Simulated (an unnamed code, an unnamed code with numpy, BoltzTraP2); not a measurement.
# CsLuS2: band edges, effective masses and transport, part 3 of 4

Wanted: the gap, valleys, effective masses and constant-relaxation-time transport of CsLuS2.

unnamed code; DFT PBEsol, scalar-relativistic, plane waves, PAW.

So far, gap on the ground-state mesh (eV): step 2 (a first look on a coarse mesh) 1.91; step 3 (relaxing the structure) 1.89; step 4 (tight relaxation) 1.89.

## 7. Boltzmann transport at constant relaxation time

Boltzmann transport with one relaxation time: doping only moves the chemical potential, and τ drops out of the Seebeck and Hall coefficients.

This step: DFT PBEsol, scalar-relativistic, plane waves, PAW (unnamed code with numpy post-processing).

Numbers from this step:

* hole density-of-states mass at 300 K: 1.62 m_e, all valleys
* electron density-of-states mass at 300 K: 1.08 m_e, all valleys; rough where light
* gap used: 1.846 eV

Rigid bands, constant relaxation time; rows that the mesh does not resolve are left out; y agrees with x. Transport, by row, the first 40 of 48 rows:

```
T (K)  doping (cm^-3, + holes)  mu - E_VBM (eV)  S x (uV/K)  S z (uV/K)  sigma/tau x (1/(Ω m s))  sigma/tau z (1/(Ω m s))  kappa_e/tau x (W/(m K s))  kappa_e/tau z (W/(m K s))  S² sigma/tau x (W/(m K² s))  S² sigma/tau z (W/(m K² s))  R_H, B along z (cm³/C)  Lorenz number (1e-8 V²/K²)  conductivity mass (m_e)  minority/majority carriers  mean S with tau ~ 1/DOS (uV/K)
  300                 -1.00e21            2.159       -34.7       -32.5                  6.39e19                  4.57e19                    4.57e14                    3.26e14                      7.70e10                      4.84e10                 -0.0046                        2.38                    0.487                    2.70e-38                           -19.6
  300                 -3.00e20            1.988       -72.1       -70.6                  2.02e19                  1.51e19                    1.36e14                    1.01e14                      1.05e11                      7.51e10                 -0.0153                        2.25                    0.457                    6.80e-35                           -46.6
  300                 -1.00e20            1.908      -132.4      -130.7                  6.88e18                  5.22e18                    4.25e13                    3.19e13                      1.21e11                      8.91e10                 -0.0461                        2.05                    0.445                    4.50e-33                           -97.5
  300                 -3.00e19            1.857      -220.2      -218.4                  2.08e18                  1.59e18                    1.20e13                    9.09e12                      1.01e11                      7.58e10                  -0.153                        1.92                    0.441                    1.10e-31                          -177.5
  300                 -1.00e19            1.822      -309.6      -307.9                  6.94e17                  5.32e17                    3.92e12                    2.97e12                      6.66e10                      5.04e10                   -0.46                        1.88                     0.44                    1.30e-30                          -263.5
  300                 -3.00e18            1.789      -411.5      -409.7                  2.08e17                  1.60e17                    1.17e12                    8.83e11                      3.53e10                      2.68e10                   -1.53                        1.86                     0.44                    1.50e-29                          -363.9
  300                 -1.00e18             1.76      -505.6      -503.8                  6.95e16                  5.33e16                    3.88e11                    2.94e11                      1.78e10                      1.35e10                    -4.6                        1.85                     0.44                    1.40e-28                          -457.6
  300                 -1.00e17              1.7      -703.7        -702                  6.95e15                  5.33e15                    3.87e10                    2.93e10                       3.44e9                       2.63e9                     -46                        1.85                     0.44                    1.40e-26                          -655.6
  300                  1.00e17           0.1615         757       745.7                  4.71e15                  7.21e14                    2.69e10                     4.93e9                       2.70e9                       4.01e8                      81                        1.93                    0.833                    1.40e-26                           687.2
  300                  1.00e18           0.1019       558.8       547.6                  4.71e16                  7.20e15                    2.69e11                    4.94e10                      1.47e10                       2.16e9                    8.09                        1.93                    0.834                    1.40e-28                             489
  300                  3.00e18           0.0732       464.5       453.5                  1.41e17                  2.15e16                    8.08e11                    1.48e11                      3.05e10                       4.43e9                    2.69                        1.94                    0.835                    1.60e-29                           394.7
  300                  1.00e19           0.0409       362.2       351.8                  4.68e17                  7.09e16                    2.70e12                    4.98e11                      6.15e10                       8.78e9                   0.802                        1.95                    0.839                    1.30e-30                           292.5
  300                  3.00e19           0.0095       271.7       263.2                  1.39e18                  2.06e17                    8.10e12                    1.52e12                      1.02e11                      1.43e10                   0.263                        1.98                     0.85                    1.30e-31                           202.1
  300                  1.00e20          -0.0312       181.1       181.3                  4.43e18                  6.26e17                    2.68e13                    5.24e12                      1.45e11                      2.06e10                  0.0754                        2.07                    0.891                    8.30e-33                           112.5
  300                  3.00e20          -0.0812       115.1       144.3                  1.20e19                  1.64e18                    7.56e13                    1.57e13                      1.58e11                      3.42e10                  0.0243                        2.18                    0.992                    4.00e-34                            56.3
  300                  1.00e21          -0.1663        62.9       116.2                  3.24e19                  6.92e18                    2.20e14                    5.33e13                      1.28e11                      9.34e10                 0.00793                        2.29                     1.18                    4.50e-36                            29.9
  600                 -1.00e21            2.152       -67.6       -63.6                  6.33e19                  4.50e19                    8.58e14                    5.98e14                      2.90e11                      1.82e11                -0.00459                        2.25                    0.492                    1.60e-19                           -39.5
  600                 -3.00e20            1.973      -130.4      -127.2                  1.99e19                  1.47e19                    2.47e14                    1.78e14                      3.38e11                      2.38e11                 -0.0153                        2.06                    0.465                    1.70e-17                           -92.3
  600                 -1.00e20            1.877      -208.7      -205.7                  6.75e18                  5.05e18                    7.85e13                    5.73e13                      2.94e11                      2.14e11                  -0.046                        1.93                    0.456                    3.20e-16                          -164.8
  600                 -3.00e19              1.8      -306.1      -303.1                  2.04e18                  1.53e18                    2.30e13                    1.68e13                      1.91e11                      1.41e11                  -0.153                        1.87                    0.452                    4.70e-15                            -259
  600                 -1.00e19            1.739      -398.8      -395.9                  6.80e17                  5.12e17                    7.59e12                    5.56e12                      1.08e11                      8.03e10                   -0.46                        1.85                    0.451                    4.60e-14                          -350.6
  600                 -3.00e18            1.675      -501.9        -499                  2.04e17                  1.54e17                    2.27e12                    1.66e12                      5.14e10                      3.83e10                   -1.53                        1.84                    0.451                    5.30e-13                          -453.3
  600                 -1.00e18            1.618      -596.4      -593.4                  6.81e16                  5.13e16                    7.56e11                    5.55e11                      2.42e10                      1.81e10                    -4.6                        1.84                    0.451                    4.80e-12                          -547.6
  600                 -1.00e17            1.499      -794.7      -791.8                  6.81e15                  5.13e15                    7.56e10                    5.54e10                       4.30e9                       3.22e9                     -46                        1.84                    0.451                    4.80e-10                          -745.9
  600                  1.00e17           0.3894       866.7       919.9                  3.79e15                  6.80e14                    4.15e10                    1.17e10                       2.84e9                       5.75e8                    79.9                        1.91                     1.02                    4.80e-10                           789.5
  600                  1.00e18           0.2703       668.3       721.6                  3.79e16                  6.80e15                    4.15e11                    1.17e11                      1.69e10                       3.54e9                    7.99                        1.91                     1.02                    4.80e-12                           591.2
  600                  3.00e18           0.2134       573.8       627.2                  1.14e17                  2.04e16                    1.24e12                    3.50e11                      3.74e10                       8.02e9                    2.66                        1.91                     1.03                    5.30e-13                           496.7
  600                  1.00e19           0.1506       470.5       524.4                  3.77e17                  6.79e16                    4.14e12                    1.16e12                      8.35e10                      1.87e10                   0.799                        1.91                     1.03                    4.70e-14                           393.6
  600                  3.00e19           0.0923       377.3       432.3                  1.12e18                  2.04e17                    1.24e13                    3.46e12                      1.60e11                      3.80e10                   0.266                        1.92                     1.03                    5.10e-15                           300.8
  600                  1.00e20           0.0249       278.2       336.8                  3.66e18                  6.78e17                    4.07e13                    1.12e13                      2.83e11                      7.69e10                  0.0793                        1.93                     1.06                    4.20e-16                           203.4
  600                  3.00e20          -0.0451       194.9       259.3                  1.03e19                  2.07e18                    1.18e14                    3.17e13                      3.93e11                      1.39e11                  0.0264                        1.96                     1.11                    3.60e-17                           125.5
  600                  1.00e21          -0.1453       118.8       177.4                  2.98e19                  7.96e18                    3.61e14                    9.62e13                      4.20e11                      2.50e11                 0.00822                        2.02                     1.25                    1.60e-18                            62.8
  900                 -1.00e21            2.139       -97.5       -90.3                  6.24e19                  4.38e19                    1.21e15                    7.90e14                      5.93e11                      3.57e11                -0.00459                        2.11                    0.501                    4.30e-13                           -59.4
  900                 -3.00e20            1.946      -173.8      -168.4                  1.96e19                  1.42e19                    3.48e14                    2.39e14                      5.91e11                      4.04e11                 -0.0153                        1.95                    0.475                    1.70e-11                          -128.9
  900                 -1.00e20            1.829      -258.7      -253.8                  6.61e18                  4.87e18                    1.13e14                    7.86e13                      4.42e11                      3.13e11                  -0.046                        1.87                    0.467                    2.40e-10                          -210.3
  900                 -3.00e19            1.724      -358.8        -354                  1.99e18                  1.47e18                    3.34e13                    2.34e13                      2.57e11                      1.85e11                  -0.153                        1.84                    0.465                     3.10e-9                          -308.7
  900                 -1.00e19            1.635      -452.4      -447.6                  6.65e17                  4.92e17                    1.11e13                    7.76e12                      1.36e11                      9.87e10                   -0.46                        1.82                    0.464                     2.90e-8                          -401.8
  900                 -3.00e18             1.54      -555.8        -551                  2.00e17                  1.48e17                    3.32e12                    2.33e12                      6.17e10                      4.49e10                   -1.53                        1.82                    0.463                     3.20e-7                            -505
  900                 -1.00e18            1.455      -650.3      -645.6                  6.66e16                  4.93e16                    1.11e12                    7.75e11                      2.82e10                      2.06e10                    -4.6                        1.82                    0.463                     2.90e-6                          -599.5
  900                 -1.00e17            1.276      -848.3      -843.8                  6.66e15                  4.93e15                    1.16e11                    7.88e10                       4.79e9                       3.51e9                     -46                        1.89                    0.463                     2.90e-4                          -797.7
```

Mean of the diagonal. Seebeck coefficient against p-type doping:

```
p-type doping (cm^-3)  300 K (μV/K)  600 K (μV/K)  900 K (μV/K)
               1.0e17           753           884           948
               1.0e18           555           686           752
               3.0e18           461           592           658
               1.0e19           359           488           554
               3.0e19           269           396           460
               1.0e20           181           298           358
               3.0e20           125           216           269
               1.0e21          80.7           138           178
```

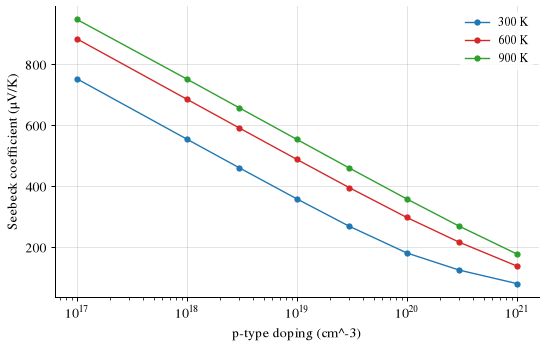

Seebeck coefficient, plotted against p-type doping.

The density of states has structure finer than the step of the table below, so its rows give means over 0.25 eV, whole bins alone (the curve runs from -1.5 to 3.34 eV). Peaks (eV: height): -1.240: 4.58, -0.960: 5.00, 3.180: 2.59.

Table of density of states by energy, zero at the valence-band maximum; means over each step:

```
energy (eV)  density of states (states/eV/cell)
      -1.25                                3.95
      -1.00                                4.56
      -0.75                                4.00
      -0.50                                2.77
      -0.25                                1.93
       0.00                               0.233
       0.25                                   0
       0.50                                   0
       0.75                                   0
       1.00                                   0
       1.25                                   0
       1.50                                   0
       1.75                              0.0115
       2.00                               0.340
       2.25                               0.641
       2.50                               0.981
       2.75                                1.25
       3.00                                1.69
```

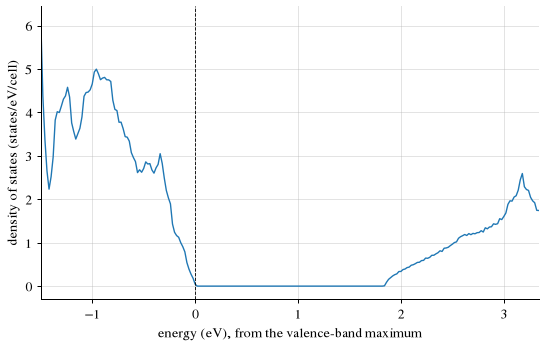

Density of states against energy.

Settings: bands on 18×18×18 points, 3234 star functions (5 a point), sums on 120×120×120; no shift of the gap.

The thermal density-of-states mass of electrons, 1.1 mₑ, agrees with 1.1 mₑ from the curvature and the valley count.

Wall times in the study that this comes from, which may hold more runs than are used here (unnamed code, PBEsol, CsLuS2, 4 atoms, cutoff 420 eV), all on 2 threads of Intel Xeon 6975P-C (Granite Rapids), shared host:

| run | k-mesh | dense mesh | runs | wall time |
| --- | --- | --- | --- | --- |
| SCF | 6×6×6 | – | 1 | 1.9 s |
| cell relaxation | 9×9×9 | – | 2 | 14 to 22 s each |
| SCF | 9×9×9 | – | 1 | 4.2 s |
| SCF, dense-mesh levels and bands, from a saved state | 9×9×9 | 18×18×18 | 1 | 20 s |
| SCF and states at listed k-points, from a saved state | 9×9×9 | – | 1 | 8.3 s |

[end of part 3 of 4]

[Launcher and loader lines and one remark on files are left out of these logs.]

[Logs are printed without paths, hosts, clocks, repeated set-up lines and the standing remarks that a program may print on its own settings, such as how far it seeks lower states.]

[Hosts, paths, dates, database ids (printed as entryN), source tags and the programs' standing remarks are cut or masked in the printed files.]
